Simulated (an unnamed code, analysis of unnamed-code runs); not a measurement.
# Does F_O go to the (100) surface of TiO2?, part 2 of 2

Question: does neutral F_O prefer the (100) surface of TiO2 or the inside, and by how much? The same defect is put at one site in each of several layers from the top towards the middle of one slab. Model: a cell of 96 host atoms with 1 O taken out and 1 F put in.

unnamed code; plane-wave PAW DFT, PBE; a slab with vacuum, neutral defects.

So far. Step 2 (The clean slab): On a dense mesh the slab's energy differs by 1 meV an atom, so the sampling is kept; the layers are compared at one sampling, where most of this error should cancel, which was not tested. Step 3 (Does the supercell reconstruct?): Atoms end at most 0.00 Å from the small cell's positions, so the small cell's structure is at least a local minimum.

### Step 4. The defect, layer by layer (continued)

Level of this step: plane-wave PAW DFT, PBE, periodic cell with vacuum; relaxation of a neutral defect in a slab; PAW set soft_1 (unnamed code).

All relaxations:

```tsv
layer	depth (Å)	moment (μB)	outcome	structures computed	largest displacement from the input (Å)	time
1	0.00	1	converged	9	0.17	12 s
2	2.12	1	converged	8	0.21	13 s
3	4.40	1	converged	8	0.28	14 s
```

The relaxation ends 23 meV an atom lower than the displaced start, with a largest force component of 0.014 eV/Å.

### Step 5. Energies and states

Single points on the relaxed structures give the energies, all at one sampling, and show where the defect's states lie.

Input file layer1_M1.point.pbe/input.yaml:

```yaml
crystal:
  lattice:
    - [9.818394, 0.0, 0.0]
    - [0.0, 11.039238, 0.0]
    - [0.0, 0.0, 22.0]
  atoms:
    - { symbol: Ti, position: [0.14275707, 0.19417212, 0.34429497] }
    - { symbol: Ti, position: [0.36454722, 0.07472906, 0.44672558] }
[... 19 atom lines left out ...]
    - { symbol: O, position: [0.28901485, 0.46089615, 0.70432764] }
    - { symbol: O, position: [0.45932267, 0.4357317, 0.60990396] }
[... 6 atom lines left out ...]
    - { symbol: Ti, position: [0.38543647, 0.561126, 0.65023887] }
[... 25 atom lines left out ...]
    - { symbol: Ti, position: [0.64611872, 0.43497669, 0.64855055] }
[... 13 atom lines left out ...]
    - { symbol: O, position: [0.77502251, 0.45686517, 0.7036802] }
[... 19 atom lines left out ...]
    - { symbol: F, position: [0.53572817, 0.55958541, 0.70512754] }
[... 5 atom lines left out ...]
    - { symbol: O, position: [0.53792957, 0.80996254, 0.5037949] }
basis:
  ecutwfc: 420
  xc_grid: 2
hamiltonian:
  xc: pbe
  pseudopotentials: { kind: paw, paw: { folder: soft_1 } }
kpoints:
  mp_grid: { grid: [1, 1, 1] }
magnetization:
  spin_polarized: true
  initial_magnetization: 1
  spin_locking: { lock_magnetization: hard }
scf:
  occupations: { method: fermi_dirac, width: 0.01 }
  max_iter: 100
output:
  forces: true
  eigenvalues: true
  eigenstates: { localisation: true }
  populations: true
  write_density: true
  write_potential: true
  volumetric_format: npy
checkpoint:
  write: "../layer1_M1.point.pbe.run"
  compress: false
  write_wavefunctions: false
  write_every: 100000
```

Run with:

```
$ dft run input.yaml --threads 32 --pin off --max-ram 84787MiB --backend cuda --events-out ev --progress --plain --runs-dir out --max-vram 78GiB
```

What it wrote:

```text
[...]
Crystal: 96 atoms, lattice volume = 2384.527 Å³
Basis set: ecut = 420 eV, 46709 PW (Γ), exchange–correlation on 144×150×300 points (8 copies of the dense FFT grid, shifted against one another)
Bands: 481, of which v1, the nominal top of the filled ones, is band 385 counted from 1 (384 counted from 0)
[...]
spin=Collinear: Resta preconditioning applied to the charge; magnetization (m = ρ↑ − ρ↓) channel mixes plain (no charge-response kernel on spin).
[...]
SCF iter   5: F=—  HF=-116663.733471 eV  |F-HF|=—  |Δ(HF+E_count)|=   1.06e-1  Δρ=3.86e-3 (↑3.86e-3 ↓3.86e-3)  dr2=1.56e0  dr2_m=2.16e-3  M=1.000 μB ∫|m|=1.204 μB  β_m=0.42  ethr=6.02e-4  ⟨swp⟩=4.5  H [...]
SCF iter   6: F=—  HF=-116663.587100 eV  |F-HF|=—  |Δ(HF+E_count)|=   1.46e-1  Δρ=1.00e-3 (↑1.00e-3 ↓8.13e-4)  dr2=7.82e-2  dr2_m=8.11e-4  M=1.000 μB ∫|m|=1.303 μB  β_m=0.50  ethr=2.02e-4  ⟨swp⟩=6.0   [...]
[...]
SCF 1 converged in 17 iterations: F = -116663.600297 eV  dr2 = 1.04e-8
[...]
SCF converged after 17 iterations
[...]
--- Löwdin populations: 96 sites ---
[...]
spilling = 0.003260 (of n_electrons = 769.000000)
[...]
```

Run time: 4.4 s. Hardware: 1 × NVIDIA GB200 with 32 threads of Arm Neoverse V2, shared host; peak memory 2 GiB; 28 s of CPU time.

From eigenstates.tsv, first k-point; energies on the run's zero. The participation number counts the atoms that a state is spread over, of 96; bands count from 0.

```tsv
spin	band	energy (eV)	occupation	participation	largest share on	share
down	378	-1.016	1.00	35.2	O35	0.06
down	379	-1.011	1.00	46.4	O81	0.04
down	380	-0.987	1.00	15.1	O94	0.13
down	381	-0.980	1.00	20.2	O64	0.10
down	382	-0.935	1.00	30.7	O60	0.06
down	383	-0.758	1.00	55.0	O14	0.03
down	384	1.758	0.00	36.9	Ti2	0.04
down	385	1.969	0.00	20.9	Ti77	0.11
down	386	2.020	0.00	24.8	Ti5	0.10
down	387	2.038	0.00	25.0	Ti77	0.10
down	388	2.042	0.00	19.6	Ti76	0.12
up	379	-1.008	1.00	46.9	O88	0.05
up	380	-0.986	1.00	15.2	O94	0.13
up	381	-0.979	1.00	20.3	O64	0.10
up	382	-0.934	1.00	30.9	O60	0.06
up	383	-0.751	1.00	54.8	O14	0.03
up	384	1.655	1.00	35.1	Ti2	0.05
up	385	1.924	0.00	21.4	Ti77	0.11
up	386	1.974	0.00	24.4	Ti5	0.11
up	387	2.004	0.00	26.2	Ti77	0.08
up	388	2.011	0.00	22.1	Ti76	0.10
up	389	2.026	0.00	24.8	Ti55	0.10
```

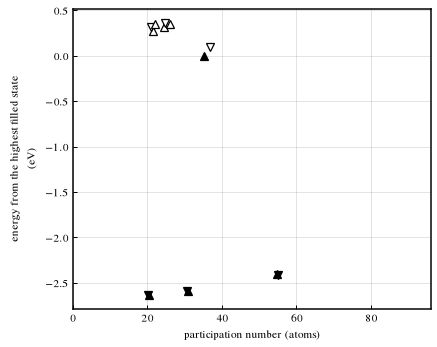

States next to the filling edge at the first k-point: energy against spread. Filled marks are occupied, open marks empty; triangles up and down are the spins.

Under PBE, periodic cell with vacuum at the zone centre alone, the highest filled state is spin up, spread over 35 of 96 atoms, and the lowest empty one, 0.10 eV above it, is spin down, spread over 37 of 96 atoms.

The largest moments in the atoms' spheres: Ti2 0.05, Ti29 0.04, Ti28 0.04, Ti4 0.04, Ti76 0.04, Ti55 0.04 μB.

Against the clean slab and O (O2 molecule) and F (F2 molecule):

```tsv
layer	depth (Å)	total moment (μB)	formation energy (eV)	against the deepest layer (eV)
1	0.00	1	-0.72	-0.30
2	2.12	1	0.01	0.43
3	4.40	1	-0.42	0.00
```

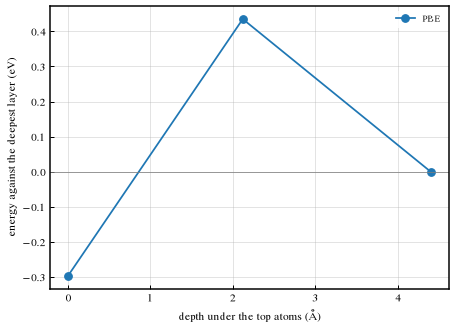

Lowest energy of the defect in each layer, against the deepest one.

### Step 6. What came out

| Item | Value |
| --- | --- |
| highest less deepest of the layers obtained (PBE) | -0.30 eV |
| layer of the lowest energy (PBE) | 1 |

In words: Under PBE F_O is 0.30 eV lower in layer 1 than in layer 3, 4.4 Å down, so it segregates to the surface. At 600 K the Boltzmann factor between the best layer and the deepest is about 309 a site, entropy of vibration left out. The two deepest layers differ by 0.43 eV, so it has not levelled off: the slab is too thin, or the sites are unlike. The clean slab's gap at this sampling is 2.42 eV. Limits: neutral states alone; one site a layer, which need not be the same crystallographic site in every layer, at most four layers; one defect on one side of the slab, 9.8 Å from its images and with no dipole correction; the deepest layer of so thin a slab is not yet bulk, and the thickness was not varied; the in-plane lattice is the database's, not relaxed here; no adsorbates, no temperature.

[Logs are printed without paths, hosts, clocks, repeated set-up lines and the standing remarks that a program may print on its own settings, such as how far it seeks lower states.]

[Hosts, paths, dates, database ids (printed as entryN), source tags and the programs' standing remarks are cut or masked in the printed files.]

[Maps of the electrostatic potential energy from the unnamed code leave out the sawtooth potential of an applied field or a dipole correction, so their vacuum need not be flat.]
